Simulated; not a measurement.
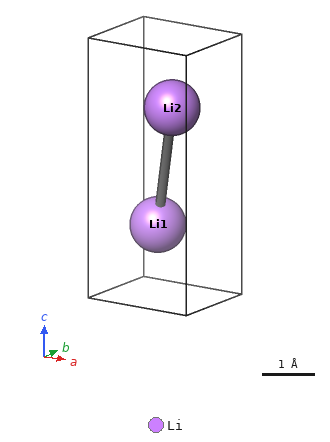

Figure 1. The structure as given in the input (ball-and-stick view of the cell of the calculation, seen slightly off an axis; atoms are numbered from 1 in the order of the input). Near neighbours in the crystal (not all of them lie inside the picture): Li has 12 Li at 3.00 to 3.08 Å.

# Single-point calculation, with input and output: Li

The run: single-point calculation of Li (Cmcm, 2 atoms in the cell). Method and program: DFT PBE, scalar-relativistic, plane waves, PAW, no spin polarisation.

The structure derives from an entry of the Crystallography Open Database. It belongs to a series of runs on one base structure; here: band edges of the strained film's bulk. Figures and captions count atoms from 1; the log counts them from 0 in places.

The program's output
```
Engine: dft, aarch64-unknown-linux-gnu
Pseudopotentials: kind: paw
Pseudopotential: Li, paw, valence charge 3, recommended cutoff 420 eV (normal), Li.paw
Functional definition: PBE
  parameter kappa = 0.804
  parameter beta = 0.06672455060314922
  exchange = pbe_x(kappa = kappa, mu = beta*pi^2/3)
  correlation = pbe_c(beta = beta)
Crystal: 2 atoms, lattice volume = 39.805 Å³
Basis set: ecut = 420 eV, 753 PW (Γ), exchange–correlation on 48×48×72 points (8 copies of the dense FFT grid, shifted against one another)
Bands: 7, of which v1, the nominal top of the filled ones, is band 3 counted from 1 (2 counted from 0)
Symmetry: 8 space group operations
Space group: Cmcm (ITA 63), of the structure as read, at distance tolerance 3.4e-5 Å
k-points: 196 of 1183
Non-local potential: Li, projectors of the file, l = 0: 3, l = 1: 2, l = 2: 1
PAW form: soft (Blöchl's): semilocal exchange-correlation on the pseudo side does not see the compensation charge
PAW one-centre angular grid: Li, 110 points (default); XC on 64 Gauss nodes
Initial density: superposition of atomic densities (neutral atoms: chi_scale 0, normalization atom), corrected by the library's trained network
Initial wavefunctions: pseudopotential atomic-orbital guess
Functional: x = pbe(κ = 0.804, μ = 0.2195149727645171), c = pbe(β = 0.06672455060314922)
SCF iter   1: F=—  HF=-409.374994 eV  |F-HF|=—  |Δ(HF+E_count)|=         —  Δρ=2.98e-4  dr2=4.49e-5  ethr=1.77e-3  ⟨swp⟩=4.0  Hψ=9402  notcnv=0
preconditioner: auto → none  [metal: Δε(μ)=0.033 eV  Ē_g=6.470 eV  σ=0.100 eV  W_gap=0.18  n_scr=2 (ndim 8)  ℏωp=8.3 eV  f_vac=0.000  D(μ)=0.81/eV (n_scr^D=2)  sad-step TF]
SCF iter   2: F=—  HF=-409.374947 eV  |F-HF|=—  |Δ(HF+E_count)|=   4.75e-5  Δρ=2.05e-4  dr2=2.20e-5  ethr=7.49e-7  ⟨swp⟩=1.5  Hψ=3093  notcnv=0
SCF iter   3: F=—  HF=-409.374952 eV  |F-HF|=—  |Δ(HF+E_count)|=   5.88e-6  Δρ=2.88e-5  dr2=3.85e-7  ethr=3.67e-7  ⟨swp⟩=1.0  Hψ=1348  notcnv=0
iter 4 did not close the SCF: its close was put off for the readings that it lacked (scf_convergence_deferred on its scf_iter line)
SCF iter   4: F=-409.374952 eV  HF=-409.374952 eV  |F-HF|=1.68e-8  |Δ(HF+E_count)|=   3.15e-8  Δρ=7.51e-6  dr2=8.12e-9  ethr=6.41e-9  ⟨swp⟩=1.4  Hψ=1471  notcnv=0
iter 5 did not close the SCF: its close was put off for the readings that it lacked (scf_convergence_deferred on its scf_iter line)
SCF iter   5: F=-409.374952 eV  HF=-409.374952 eV  |F-HF|=5.25e-11  |Δ(HF+E_count)|=   1.50e-8  Δρ=4.18e-7  dr2=2.05e-11  ethr=1.35e-10  ⟨swp⟩=2.1  Hψ=1943  notcnv=0
SCF iter   6: F=-409.374952 eV  HF=-409.374952 eV  |F-HF|=7.96e-13  |Δ(HF+E_count)|=  4.42e-11  Δρ=6.49e-8  dr2=4.92e-13  ethr=1.00e-12  ⟨swp⟩=1.2  Hψ=3966  notcnv=0
SCF 1 converged in 6 iterations: F = -409.374952 eV  dr2 = 4.92e-13
  greatest PAW one-centre occupation: 1.000 electrons in one spin orbital (limit 2), on the Li atom at site 1 (counted from 0), in its partial waves of l = 0
SCF converged after 6 iterations
Free energy (F): -409.374952 eV
Harris-Foulkes:  -409.374952 eV  (|F-HF|=7.96e-13)
Internal energy: -409.370924 eV  (E = F + TS)
E sigma→0 (E₀):  -409.372938 eV
Entropy (-TS):   -0.004028 eV (-2.014 meV/atom)
Fermi energy:    1.090833 eV
--- Per-component energies (eV) ---
  E_band       = -182.176496
  E_kinetic    = 42.531381
  E_local      = -263.268334  (includes V_loc(G=0)·N_el)
  E_nonlocal   = -66.471317
  E_hartree    = 78.148700
  E_xc         = -20.193378
  E_vxc        = -25.996296  (∫ρ·V_xc dr)
  E_paw        = -42.027655  (= ΣΔE_a)
  E_vpaw       = -25.269354  (= ΣTr[D̂ρ^β])
  E_aug_tail   = 0.000023  (compensation charges beyond the density's cutoff)
  E_ewald      = -138.090345
  E_smearing   = -0.004028  (= −TS)
  E_closure    = 0.000000  (closes the sum)
  Σ components = -409.374952   (vs F -409.374952, Δ=0.00e0)
--- Forces (eV/Å), atoms counted from 1 ---
  atom   1  Li    -0.00112223     0.00065309     0.00000000
  atom   2  Li     0.00112223    -0.00065309     0.00000000
  max |Σ_I F_I| component: 8.67e-19 eV/Å
--- Stress (GPa, compression-positive) ---
        0.407624      -0.039857       0.000000
       -0.039857       0.362331       0.000000
        0.000000       0.000000      -0.055585
  P = ⅓ Tr σ = 0.2381 GPa (2.381 kbar)
--- Band table (eV; the first three rows and the last of 196) ---
  k-point 0: bands = ["-45.4040", "-45.3872", "-2.5153", "0.8606", "3.7522", "14.0791", "14.2165"]
  k-point 1: bands = ["-45.4032", "-45.3881", "-2.4278", "0.4180", "4.4042", "13.8572", "14.1624"]
  k-point 2: bands = ["-45.4009", "-45.3904", "-2.1656", "-0.3788", "5.8260", "11.7600", "14.3999"]
  k-point 195: bands = ["-45.3814", "-45.3802", "1.4993", "1.9077", "4.7977", "5.1130", "10.8653"]
```

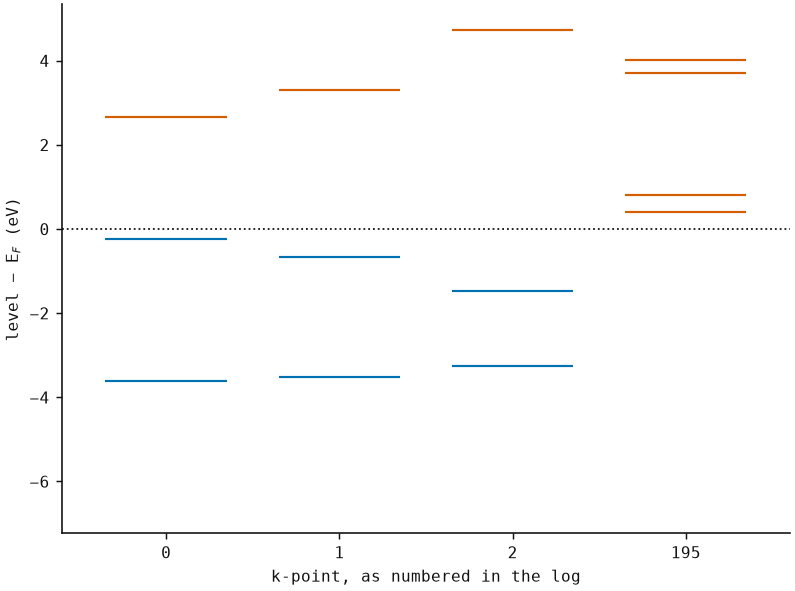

Figure 2. Kohn–Sham levels near the Fermi level (dotted) at the few k-points that the log prints; levels within 0.02 eV of each other stand side by side. The system is metallic on the full mesh.

The run was set up as follows.

The input
```yaml
crystal:
  lattice:
    - [2.998104617, 0.0, 0.0]
    - [-1.4811032101, 2.6067152848, 0.0]
    - [0.0, 0.0, 5.0932921772]
  atoms:
    - { symbol: Li, position: [0.33255093, 0.66744907, 0.25] }
    - { symbol: Li, position: [0.66744907, 0.33255093, 0.75] }
basis:
  ecutwfc: 420
kpoints:
  mp_grid: { grid: [13, 13, 7] }
hamiltonian:
  xc: pbe
scf:
  occupations: { method: gaussian, width: 0.1 }
output:
  forces: true
  stress: true
  eigenvalues: true
```

Launched with:
```bash
dft run input.yaml --threads 4 --pin off --max-ram 10240MiB --backend cpu --events-out ev --progress --plain --runs-dir out
```

Key numbers

- outcome: converged
- space group (tolerance 0.01 Å): Cmcm (63)
- electrons treated: 6
- free energy: −409.3750 eV
- Fermi energy: 1.091 eV
- gap on the k-point mesh: none (metallic)
- pressure: 0.24 GPa
- largest force (length of the vector): 0.001 eV/Å
- hardware: 4 threads of Arm Neoverse V2, 24 GiB of memory available, shared host
- wall time: 0.67 s (CPU time 2.2 s)
- peak memory: 0.33 GiB
